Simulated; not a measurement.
# Valence spectra of GaS from ultraviolet to X-rays

GaS in the hexagonal space group P6₃/mmc, a = 3.585 Å and c = 15.500 Å. A PBEsol calculation by the program (a plane-wave cutoff of 420 eV and 12 × 12 × 2 k-points); the density of states was taken on 12 × 12 × 4 k-points. Each shell's density of states is weighted with its atomic cross section and its angular factor (linearly polarised light, analyser at 0°) and broadened (Gaussian of 0.6 eV, Lorentzian of 0.05 eV growing by 0.08 eV per eV of depth).

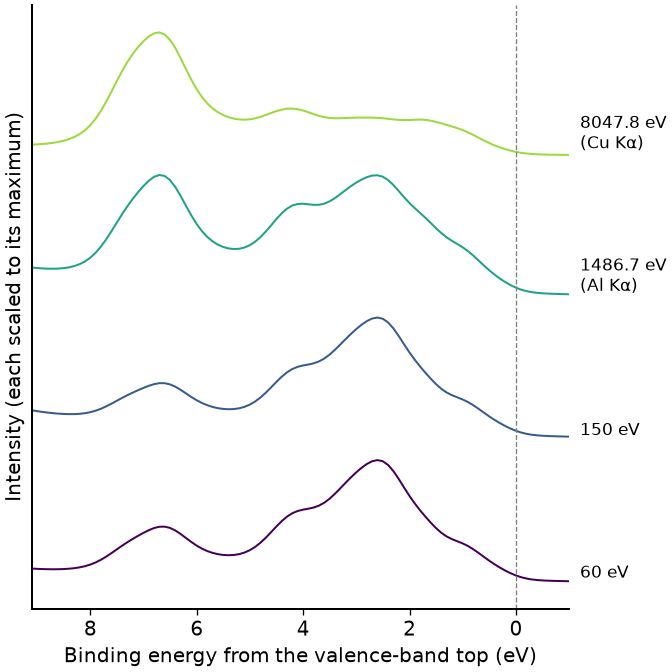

Shares of the plotted intensity:

```
    photon energy  S 3p (%)  Ga 4s (%)  Ga 3d (%)  S 3s (%)
            60 eV        75          8          9         8
           150 eV        67          5         22         5
1486.7 eV (Al Kα)        37         25         12        13
8047.8 eV (Cu Kα)         7         65          1        19
```

Ga 4s gives 8 % of the plotted intensity at 60 eV and 65 % at 8047.8 eV. Other strong lines lie outside the plot: S 3s at 12.6 eV (with 8047.8 eV photons) and Ga 3d at 14.8 eV (with 60, 150 and 1486.7 eV photons). Measured levels of such inner shells lie deeper. With the lifetime broadening chosen here, their tails reach into the plot and count in the shares.

The levels are Kohn–Sham ones, so measured peaks can lie elsewhere, and satellites and background are missing.

The run (SCF and DOS, PBEsol, GaS, 8 atoms, k-mesh 12×12×2, cutoff 420 eV, dense mesh 12×12×4) took 12 s on 4 threads of Arm Neoverse V2, shared host.
